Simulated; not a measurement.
# MgH2 (Fm-3m): Grüneisen parameters

Does MgH2 (Fm-3m) expand much on heating, by its phonons?

Calculated with an electronic-structure code; DFT PBEsol, scalar-relativistic, plane waves, norm-conserving pseudopotentials.

## 1. Starting point

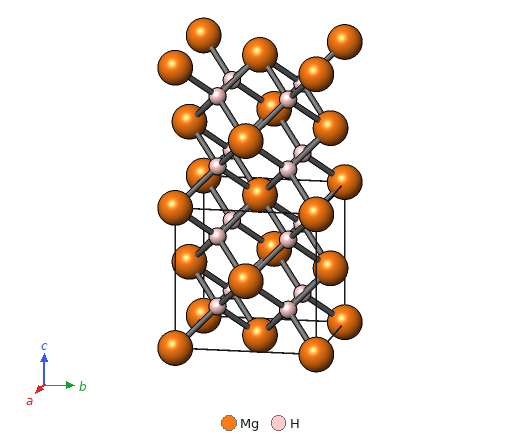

The cell as given, slightly off an axis (magnesium orange, hydrogen pink). 1×1×2 cells are drawn. This picture shows the conventional cell, with its axes. Some periodic images of atoms are drawn too.

## 2. Phonons on a q mesh

The cell comes from relaxations at this level that are not shown. Stability and thermal properties need the whole zone. Linear response on a 4×4×4 q mesh gives force constants as far as a supercell of that size would.

Input file input.yaml:

```yaml
crystal:
  lattice:
    - [0.0, 2.3644772613, 2.3644772613]
    - [2.3644772613, 0.0, 2.3644772613]
    - [2.3644772613, 2.3644772613, 0.0]
  atoms:
    - { symbol: Mg, position: [0.0, 0.0, 0.0] }
    - { symbol: H, position: [0.75, 0.75, 0.75] }
    - { symbol: H, position: [0.25, 0.25, 0.25] }
kpoints:
  mp_grid: { grid: [16, 16, 16] }
hamiltonian:
  xc: pbesol
  pseudopotentials: { kind: nc }
scf:
  occupations: { method: methfessel_paxton, width: 0.15 }
output:
  eigenvalues: true
phonons:
  method: dfpt
  qmesh: [4, 4, 4]
  temperatures: { t_max: 1000, t_step: 50 }
  qpath:
    path:
      - [[0.0, 0.0, 0.0], [0.5, 0.0, 0.5], [0.625, 0.25, 0.625]]
      - [[0.375, 0.375, 0.75], [0.0, 0.0, 0.0], [0.5, 0.5, 0.5], [0.5, 0.25, 0.75], [0.5, 0.0, 0.5]]
    npoints: 10
```

Started as:

```bash
$ dft run input.yaml --threads 4 --pin off --max-ram 7168MiB --backend cpu --events-out ev --progress --plain --runs-dir out
```

Numbers of over 12 decimals in the logs are rounded to 6 here.

Output:

```text
Warning: phonons: the dynamical matrix that this run interpolates holds no multipole term above the dipole-dipole one, and a site of this crystal is no centre of inversion, so its interpolated transverse optical and acoustic branches and sound speeds can stay off near Gamma, and the density of states and the thermodynamics with them. What a run solves at a wave vector of phonons.qpoints, Gamma apart, where the deck admits one, is free of this, and under fd what a larger phonons.supercell samples
Engine: dft, aarch64-unknown-linux-gnu
Pseudopotentials: kind: nc
Pseudopotential: Mg, nc, valence charge 10, recommended cutoff 1142.878222 eV (normal), Mg.nc.paw (PseudoDojo's, or run here from an input of PseudoDojo's: the run reads no file of this project's for it)
Pseudopotential: H, nc, valence charge 1, recommended cutoff 979.609905 eV (normal), H.nc.paw (PseudoDojo's, or run here from an input of PseudoDojo's: the run reads no file of this project's for it)
Functional definition: PBEsol
  exchange = pbesol_x
  correlation = pbesol_c
Crystal: 3 atoms, lattice volume = 26.438 Å³
Basis set: ecut = 1142.878222 eV, 2277 PW (Γ), exchange–correlation on 80×80×80 points (8 copies of the dense FFT grid, shifted against one another)
Bands: 10, of which v1, the nominal top of the filled ones, is band 6 counted from 1 (5 counted from 0)
Symmetry: 48 space group operations
k-points: 145 of 4096
Non-local potential: Mg, projectors of the file, l = 0: 2, l = 1: 2
Non-local potential: H, projectors of the file, l = 0: 2, l = 1: 1
Initial density: superposition of atomic densities (chi_scale 0.1, normalization cell, long waves kept (reshape's long-wave potential 0.00 eV rms))
Initial wavefunctions: pseudopotential atomic-orbital guess
Functional: x = pbesol(κ = 0.804, μ = 0.123457), c = pbesol(β = 0.046)
SCF iter   1: F=—  HF=-1645.905635 eV  |F-HF|=—  |Δ(HF+E_count)|=         —  Δρ=8.41e-2  dr2=1.61e0  ethr=3.10e-3  ⟨swp⟩=5.8  Hψ=9785  notcnv=0
preconditioner: auto → none  [metal: Δε(μ)=0.082 eV  Ē_g=12.091 eV  σ=0.150 eV  W_gap=0.42  n_scr=8 (ndim 8)  ℏωp=14.4 eV  f_vac=0.000  D(μ)=0.12/eV (n_scr^D=0)  sad-step TF]
SCF iter   2: F=—  HF=-1645.527328 eV  |F-HF|=—  |Δ(HF+E_count)|=   3.78e-1  S|Δr|=    0.00e0  Δρ=4.55e-2  dr2=5.44e-1  ethr=3.10e-3  ⟨swp⟩=2.0  Hψ=3182  notcnv=0
SCF iter   3: F=—  HF=-1645.343622 eV  |F-HF|=—  |Δ(HF+E_count)|=   1.84e-1  S|Δr|=    0.00e0  Δρ=5.29e-3  dr2=2.55e-3  ethr=3.10e-3  ⟨swp⟩=2.5  Hψ=2432  notcnv=0  defer=1
SCF iter   4: F=—  HF=-1645.344881 eV  |F-HF|=—  |Δ(HF+E_count)|=   1.26e-3  S|Δr|=    0.00e0  Δρ=9.60e-4  dr2=1.05e-4  ethr=2.13e-5  ⟨swp⟩=2.3  Hψ=2117  notcnv=0  defer=1
SCF iter   5: F=—  HF=-1645.344861 eV  |F-HF|=—  |Δ(HF+E_count)|=   2.02e-5  S|Δr|=    0.00e0  Δρ=1.49e-4  dr2=5.36e-6  ethr=8.72e-7  ⟨swp⟩=2.3  Hψ=2260  notcnv=0  defer=1
SCF iter   6: F=—  HF=-1645.344859 eV  |F-HF|=—  |Δ(HF+E_count)|=   1.45e-6  S|Δr|=    0.00e0  Δρ=8.48e-6  dr2=1.24e-8  ethr=4.47e-8  ⟨swp⟩=1.9  Hψ=1661  notcnv=0  defer=1
SCF iter   7: F=—  HF=-1645.344858 eV  |F-HF|=—  |Δ(HF+E_count)|=   1.20e-6  S|Δr|=    0.00e0  Δρ=4.57e-7  dr2=2.52e-11  ethr=1.04e-10  ⟨swp⟩=2.2  Hψ=1859  notcnv=0  defer=1
SCF iter   8: F=-1645.344858 eV  HF=-1645.344858 eV  |F-HF|=4.55e-13  |Δ(HF+E_count)|=  1.36e-12  S|Δr|=    0.00e0  Δρ=5.20e-8  dr2=8.87e-14  ethr=1.00e-12  ⟨swp⟩=7.0  Hψ=7557  notcnv=0
SCF 1 converged in 8 iterations: F = -1645.344858 eV  dr2 = 8.87e-14
Initial density: read from a saved state, or passed on in memory by an earlier SCF of this step, an earlier step, the calling program or the single point that the run made first
iter 1 solved again at ethr=3.64e-8 eV; its pass at ethr=3.10e-3 eV (dr2=4.37e-6 eV) is discarded
SCF iter   1: F=—  HF=-1645.344857 eV  |F-HF|=—  |Δ(HF+E_count)|=         —  Δρ=3.36e-7  dr2=1.02e-11  ethr=3.64e-8  ⟨swp⟩=4.2  Hψ=15349  notcnv=0
eigensolver tolerance schedule: the retry pair's looser diagonalisation over-reported the residual by 428961.41 of it (diagonalisation noise at an unbounded share of the residual, at the tolerance the schedule requests for it); recorded, not acted on — ethr = c·dr2/N_el stays at c = 1.0e-1
preconditioner: auto → none  [insulator: Δε(μ)=0.104 eV  Ē_g=11.557 eV  σ=0.150 eV  W_gap=0.52  n_scr=8 (ndim 8)  ℏωp=14.4 eV  f_vac=0.000  D(μ)=0.27/eV (n_scr^D=0)  ε∞_Penn≈2.6]
SCF iter   2: F=—  HF=-1645.344858 eV  |F-HF|=—  |Δ(HF+E_count)|=   5.94e-7  S|Δr|=    0.00e0  Δρ=1.98e-7  dr2=3.70e-12  ethr=1.00e-12  ⟨swp⟩=3.7  Hψ=7107  notcnv=0
SCF iter   3: F=-1645.344858 eV  HF=-1645.344858 eV  |F-HF|=0.00e0  |Δ(HF+E_count)|=  2.27e-13  S|Δr|=    0.00e0  Δρ=1.24e-7  dr2=1.39e-12  ethr=1.00e-12  ⟨swp⟩=1.0  Hψ=3480  notcnv=0
SCF 2 converged in 3 iterations: F = -1645.344858 eV  dr2 = 1.39e-12
phonons: the bands overlap, so this run is a metal and interpolates without the dipole-dipole term. If the crystal is really an insulator or semiconductor, its LO-TO splitting is missing
NSCF: frozen V_eff on 145 k-points
WARN: eigensolver did not converge in 26 slots of this pass, the one above among them; of largest residual over every band (k=90): 1 band(s) unlocked (lowest unlocked band 9, counted from 0; max residual 2.51e-3 eV among the unlocked bands, 2.51e-3 eV over every band); of lowest unlocked band (k=1): band 9
NSCF: frozen V_eff on 349 k-points
DFPT response loops at q = (0, 0, 0) (fractional): preconditioner auto → Kerker (q_TF=auto, 2.392 Å⁻¹) (partly filled bands, converged f_vac=0.000); β = 1.00, the filter's whole step (`scf.mixing.beta` (0.50) is not read by the response loops under this deck's `scf.mixing.preconditioner`; to damp them name `kerker` or `kerker_dos`, under which they read `scf.mixing.beta`, and type it under 1.00, their step now; both keys bind the ground state too); Broyden in place of MSR1
NSCF: frozen V_eff on 4352 k-points
DFPT response loops at q = (0, 0, 0.25) (fractional): mixed as the last ones told, above
NSCF: frozen V_eff on 2196 k-points
DFPT response loops at q = (0, 0, -0.5) (fractional): mixed as the last ones told, above
NSCF: frozen V_eff on 2320 k-points
DFPT response loops at q = (0, 0.25, 0.25) (fractional): mixed as the last ones told, above
NSCF: frozen V_eff on 8192 k-points
DFPT response loops at q = (0, 0.25, -0.5) (fractional): mixed as the last ones told, above
phonons.qmesh, q = [0.0000, 0.2500, -0.5000]: its response loops start from zero, take more passes and end by a threshold: the memory limit or budget leaves too little room for the subspace of the ground state's own states beside the solves, or none could be made (phonons.method)
NSCF: frozen V_eff on 4352 k-points
DFPT response loops at q = (0, 0.25, -0.25) (fractional): mixed as the last ones told, above
NSCF: frozen V_eff on 1242 k-points
DFPT response loops at q = (0, -0.5, -0.5) (fractional): mixed as the last ones told, above
NSCF: frozen V_eff on 2320 k-points
DFPT response loops at q = (0.25, -0.5, -0.25) (fractional): mixed as the last ones told, above
SCF converged after 8 iterations
Stability not checked: this state was not tested for a lower state beside it, because cold or Methfessel-Paxton smearing, or corrected tetrahedra, fill the levels in a way that the test cannot read (fill_not_monotonic; see scf.lower_state_search)
Free energy (F): -1645.344858 eV
Harris-Foulkes:  -1645.344858 eV  (|F-HF|=4.55e-13)
Internal energy: -1645.344843 eV  (E = F + TS)
E sigma→0 (E₀):  -1645.344854 eV
Entropy (-TS):   -0.000015 eV (-0.005 meV/atom)
Fermi energy:    5.747622 eV
--- Per-component energies (eV) ---
  E_band       = -361.184304
  E_kinetic    = 954.032706
  E_local      = -1695.755771  (includes V_loc(G=0)·N_el)
  E_nonlocal   = -498.634048
  E_hartree    = 590.900730
  E_xc         = -231.727285
  E_vxc        = -302.628647  (∫ρ·V_xc dr)
  E_ewald      = -764.161176
  E_smearing   = -0.000015  (= −TS)
  E_closure    = -0.000000  (closes the sum)
  Σ components = -1645.344858   (vs F -1645.344858, Δ=0.00e0)
--- Band table (eV; the first three rows and the last of 145) ---
  k-point 0: bands = ["-70.3374", "-37.2781", "-37.2781", "-37.2781", "-4.3526", "6.8761", "15.1466", "15.1466", "15.1466", "17.7240"]
  k-point 1: bands = ["-70.3374", "-37.2789", "-37.2782", "-37.2782", "-4.2794", "6.7026", "14.7096", "15.0228", "15.0228", "17.9779"]
  k-point 2: bands = ["-70.3372", "-37.2812", "-37.2786", "-37.2786", "-4.0607", "6.1994", "13.9307", "14.7626", "14.7626", "17.3973"]
  k-point 144: bands = ["-70.3354", "-37.2921", "-37.2921", "-37.2858", "1.3079", "1.3079", "6.6034", "7.2236", "15.5997", "15.5997"]
--- Phonons (Γ-DFPT): 2 representative perturbations + reference (Σ response iterations 5) ---
  ASR residual: 1.194e-3 → 0.000e0 eV/Å²; symmetrization residual: 2.142e-6 eV/Å²
  ASR residual per site (eV/Å²): 1.19e-3 1.49e-7 1.49e-7
  Γ frequencies (cm⁻¹): 0.00 0.00 0.00 707.58 707.58 707.58 1123.54 1123.54 1123.54
--- Phonons (arbitrary-q DFPT): 8 irreducible q on the 4×4×4 mesh ---
  q = [0.0000, 0.0000, 0.0000] (star 1, of the zone-centre solve; hermiticity 1.25e-6, symmetrization 5.96e-15): -0.00 0.00 0.00 707.58 707.58 707.58 1123.54 1123.54 1123.54
  q = [0.0000, 0.0000, 0.2500] (star 8, 2 solved perturbations on 2176 of 4096 k-point pairs; hermiticity 2.20e-8, symmetrization 1.06e-12, the responses' own estimated error 1.3e-5 eV/Å²): 135.58 135.58 188.31 811.53 811.53 850.11 1077.74 1077.74 1089.17
  q = [0.0000, 0.0000, -0.5000] (star 4, 2 solved perturbations on 1098 of 4096 k-point pairs; hermiticity 2.43e-8, symmetrization 1.21e-12, the responses' own estimated error 1.3e-5 eV/Å²): 172.30 172.30 276.43 974.08 974.08 979.51 979.51 1029.30 1040.88
  q = [0.0000, 0.2500, 0.2500] (star 6, 4 solved perturbations in 3616 linear systems a pass and spin channel, the states on 1160 of 4096 k-point pairs; hermiticity 2.86e-8, symmetrization 7.82e-13, the responses' own estimated error 1.4e-5 eV/Å²): 86.40 86.40 251.13 565.69 565.69 797.72 1090.59 1159.77 1159.77
  q = [0.0000, 0.2500, -0.5000] (star 24, 4 solved perturbations in 12544 linear systems a pass and spin channel, the states on 4096 of 4096 k-point pairs; hermiticity 1.42e-6, symmetrization 4.58e-13): -376.96 178.10 220.56 278.32 649.33 688.82 1151.97 1160.61 1217.83
  q = [0.0000, 0.2500, -0.2500] (star 12, 4 solved perturbations in 6672 linear systems a pass and spin channel, the states on 2176 of 4096 k-point pairs; hermiticity 5.50e-8, symmetrization 6.72e-13, the responses' own estimated error 1.3e-5 eV/Å²): -150.23 174.01 264.05 329.43 899.88 922.87 1045.63 1085.30 1199.13
  q = [0.0000, -0.5000, -0.5000] (star 3, 4 solved perturbations in 1940 linear systems a pass and spin channel, the states on 621 of 4096 k-point pairs; hermiticity 3.73e-8, symmetrization 6.40e-13, the responses' own estimated error 1.3e-5 eV/Å²): -1276.12 197.14 197.14 333.19 333.19 355.71 1205.16 1205.16 1272.41
  q = [0.2500, -0.5000, -0.2500] (star 6, 4 solved perturbations in 3498 linear systems a pass and spin channel, the states on 1160 of 4096 k-point pairs; hermiticity 4.15e-8, symmetrization 1.38e-12, the responses' own estimated error 1.3e-5 eV/Å²): -612.04 -547.03 197.23 272.02 272.02 1007.61 1007.61 1236.29 1242.38
  sum rule: each row above includes the acoustic sum rule's correction from the zone centre's row sums; it moved no ω² by more than (3.65 cm⁻¹)²
  mesh force constants: q→R imaginary residual 6.19e-18; ASR residual 1.194e-3 → 0.000e0 eV/Å²; symmetrization residual 3.553e-15 eV/Å²
  interpolated dispersion: 62 rows × 9 modes
  density of states and harmonic sums: on the 24×24×24 q-mesh, interpolated from the force constants of a 4×4×4 supercell (no non-analytic term)
  largest difference from the sums on the solved wave vectors: F 4.80e-2 eV, S 7.72e-5 and C_V 2.90e-5 eV/K
  zero-point energy: 0.358696 eV/cell   skipped modes (ω ≤ 0): 206, of them read as no rigid motion or as one in doubt: 203 (5.054e-1 modes/cell left out, lowest -1276.12 cm⁻¹)   left out of the sums: 5.62e-2 of the cell's modes: C_V's classical limit lies that fraction below 3 k_B per atom; for a crystal, a wire or a layer, F and S can be off by more, and a phonons.interpolated_qmesh denser along its periods is the remedy for the sampling
```

It took 12 min on 4 threads of Arm Neoverse V2, shared host; peak memory 6.2 GiB.

This step gave:

```
volume per atom                                         : 8.813 Å³
gap on the k-mesh                                       : 0 eV
sum-rule residual before enforcement                    : 0.001194 eV/Å²
lowest frequency on the path                            : -1276 cm⁻¹
point group                                             : m-3m
highest frequency on the path or at a solved wavevector : 1272 cm⁻¹
highest optical mode at the zone centre (no LO-TO term) : 1124 cm⁻¹
lowest optical zone-centre mode                         : 707.6 cm⁻¹
lowest mode on the q mesh (acoustic modes at Γ apart)   : -1276 cm⁻¹
```

Frequencies (cm⁻¹) solved at each irreducible wavevector; negative means imaginary. Frequencies by wavevector, by row:

```tsv
q in reciprocal lattice units	star	mode 1	mode 2	mode 3	mode 4	mode 5	mode 6	mode 7	mode 8	mode 9
0 0 0	1	0	0	0	707.6	707.6	707.6	1124	1124	1124
0 0 0.25	8	135.6	135.6	188.3	811.5	811.5	850.1	1078	1078	1089
0 0 -0.5	4	172.3	172.3	276.4	974.1	974.1	979.5	979.5	1029	1041
0 0.25 0.25	6	86.4	86.4	251.1	565.7	565.7	797.7	1091	1160	1160
0 0.25 -0.5	24	-377	178.1	220.6	278.3	649.3	688.8	1152	1161	1218
0 0.25 -0.25	12	-150.2	174	264.1	329.4	899.9	922.9	1046	1085	1199
0 -0.5 -0.5	3	-1276	197.1	197.1	333.2	333.2	355.7	1205	1205	1272
0.25 -0.5 -0.25	6	-612	-547	197.2	272	272	1008	1008	1236	1242
```

Symmetry leaves 8 wavevectors to solve. The lowest mode among them, the acoustic zeros apart, lies at q = (0, -0.5, -0.5) and is imaginary, 1276.1i cm⁻¹, so the energy falls along it.

## 3. Relaxing at another volume, volume ratio 0.97

The volume is scaled by 0.97 and held; symmetry leaves nothing to relax, so this is a single point. The modes can then be followed against volume.

input.yaml, the sections that differ from step 2:

```yaml
crystal:
  lattice:
    - [0.0, 2.3405920196, 2.3405920196]
    - [2.3405920196, 0.0, 2.3405920196]
    - [2.3405920196, 2.3405920196, 0.0]
  atoms:
    - { symbol: Mg, position: [0.0, 0.0, 0.0] }
    - { symbol: H, position: [0.75, 0.75, 0.75] }
    - { symbol: H, position: [0.25, 0.25, 0.25] }
output:
  forces: true
  stress: true
  eigenvalues: true
# kpoints, hamiltonian, scf: as in step 2
# phonons: removed
```

Output:

```text
[...]
Crystal: 3 atoms, lattice volume = 25.645 Å³
Basis set: ecut = 1142.878222 eV, 2229 PW (Γ), exchange–correlation on 80×80×80 points (8 copies of the dense FFT grid, shifted against one another)
Bands: 10, of which v1, the nominal top of the filled ones, is band 6 counted from 1 (5 counted from 0)
Symmetry: 48 space group operations
[...]
k-points: 145 of 4096
[...]
Internal energy: -1645.340165 eV  (E = F + TS)
E sigma→0 (E₀):  -1645.340147 eV
Entropy (-TS):   0.000024 eV (0.008 meV/atom)
Fermi energy:    6.012275 eV
[...]
--- Stress (GPa, compression-positive) ---
        1.950536      -0.000000      -0.000000
       -0.000000       1.950536       0.000000
       -0.000000      -0.000000       1.950536
  P = ⅓ Tr σ = 1.9505 GPa (19.505 kbar)
--- Band table (eV; the first three rows and the last of 145) ---
[...]
[key lines of the parts left out:]
SCF converged after 6 iterations
Free energy (F): -1645.340141 eV
```

The job ended after 1.8 s (4 threads; peak memory 0.39 GiB).

Numbers from this step:

| Item | Value |
| --- | --- |
| pressure | 1.951 GPa |
| volume per atom | 8.548 Å³ |

The run ends at a pressure of 1.95 GPa.

## 4. Phonons at the other volume, volume ratio 0.97

The phonons are repeated at this volume on the same k and q meshes.

input.yaml: that of step 3 with these lines changed.

```diff
@@ -17,4 +17,11 @@
 output:
-  forces: true
-  stress: true
   eigenvalues: true
+phonons:
+  method: dfpt
+  qmesh: [4, 4, 4]
+  temperatures: { t_max: 1000, t_step: 50 }
+  qpath:
+    path:
+      - [[0.0, 0.0, 0.0], [0.5, 0.0, 0.5], [0.625, 0.25, 0.625]]
+      - [[0.375, 0.375, 0.75], [0.0, 0.0, 0.0], [0.5, 0.5, 0.5], [0.5, 0.25, 0.75], [0.5, 0.0, 0.5]]
+    npoints: 10
```

Output:

```text
[...]
Crystal: 3 atoms, lattice volume = 25.645 Å³
Basis set: ecut = 1142.878222 eV, 2229 PW (Γ), exchange–correlation on 80×80×80 points (8 copies of the dense FFT grid, shifted against one another)
Bands: 10, of which v1, the nominal top of the filled ones, is band 6 counted from 1 (5 counted from 0)
Symmetry: 48 space group operations
k-points: 145 of 4096
[...]
SCF iter   1: F=—  HF=-1645.904523 eV  |F-HF|=—  |Δ(HF+E_count)|=         —  Δρ=8.63e-2  dr2=1.62e0  ethr=3.10e-3  ⟨swp⟩=5.8  Hψ=9788  notcnv=0
[...]
SCF iter   8: F=-1645.340141 eV  HF=-1645.340141 eV  |F-HF|=4.55e-13  |Δ(HF+E_count)|=  4.32e-12  S|Δr|=    0.00e0  Δρ=4.58e-8  dr2=8.06e-14  ethr=1.00e-12  ⟨swp⟩=6.9  Hψ=7474  notcnv=0
SCF 1 converged in 8 iterations: F = -1645.340141 eV  dr2 = 8.06e-14
[...]
SCF iter   3: F=-1645.340141 eV  HF=-1645.340141 eV  |F-HF|=4.55e-13  |Δ(HF+E_count)|=  2.27e-13  S|Δr|=    0.00e0  Δρ=1.04e-7  dr2=9.96e-13  ethr=1.00e-12  ⟨swp⟩=1.0  Hψ=3485  notcnv=0
SCF 2 converged in 3 iterations: F = -1645.340141 eV  dr2 = 9.96e-13
[...]
NSCF: frozen V_eff on 145 k-points
[...]
SCF converged after 8 iterations
[...]
Free energy (F): -1645.340141 eV
[...]
Internal energy: -1645.340165 eV  (E = F + TS)
E sigma→0 (E₀):  -1645.340147 eV
Entropy (-TS):   0.000024 eV (0.008 meV/atom)
Fermi energy:    6.012342 eV
[...]
--- Band table (eV; the first three rows and the last of 145) ---
[...]
ASR residual: 1.048e-3 → 0.000e0 eV/Å²; symmetrization residual: 1.898e-6 eV/Å²
  ASR residual per site (eV/Å²): 1.05e-3 1.57e-6 1.57e-6
  Γ frequencies (cm⁻¹): 0.00 0.00 0.00 748.73 748.73 748.73 1155.00 1155.00 1155.00
--- Phonons (arbitrary-q DFPT): 8 irreducible q on the 4×4×4 mesh ---
[...]
interpolated dispersion: 62 rows × 9 modes
[...]
```

Elapsed: 11 min, on 4 threads; peak memory 6 GiB.

Numbers from this step:

```yaml
sum_rule_residual_before_enforcement: 0.001048 eV/Å²
lowest_frequency_on_the_path: -1255 cm⁻¹
highest_frequency_on_the_path_or_at_a_solved_wavevector: 1301 cm⁻¹
highest_optical_mode_at_the_zone_centre_no_lo_to_term: 1155 cm⁻¹
lowest_optical_zone_centre_mode: 748.7 cm⁻¹
lowest_mode_on_the_q_mesh_acoustic_modes_at_gamma_apart: -1255 cm⁻¹
```

Frequencies (cm⁻¹) solved at each irreducible wavevector; negative means imaginary. Frequencies by wavevector, by row:

```tsv
q in reciprocal lattice units	star	mode 1	mode 2	mode 3	mode 4	mode 5	mode 6	mode 7	mode 8	mode 9
0 0 0	1	0	0	0	748.7	748.7	748.7	1155	1155	1155
0 0 0.25	8	139.5	139.5	199.8	848.7	848.7	883.1	1110	1110	1120
0 0 -0.5	4	178.8	178.8	293.4	1007	1007	1013	1013	1057	1066
0 0.25 0.25	6	97.6	97.6	258.4	612.4	612.4	833.8	1119	1190	1190
0 0.25 -0.5	24	-302.8	185.9	228.5	296	691.7	723.4	1183	1190	1246
0 0.25 -0.25	12	-59.4	181.1	275.3	380.3	934.1	953.9	1078	1111	1229
0 -0.5 -0.5	3	-1255	206.2	206.2	364.9	401.6	401.6	1236	1236	1301
0.25 -0.5 -0.25	6	-583.2	-496.6	206.3	283	283	1038	1038	1267	1271
```

The highest optical mode at the zone centre (no LO-TO term) is 1155.0 cm⁻¹, +31.5 cm⁻¹ against the base run.

(Continued in part 2 of 2.)

[Logs are printed without paths, hosts, clocks, repeated set-up lines and the standing remarks that a program may print on its own settings, such as how far it seeks lower states.]

[Hosts, paths, dates, database ids (printed as entryN), source tags and the programs' standing remarks are cut or masked in the printed files.]
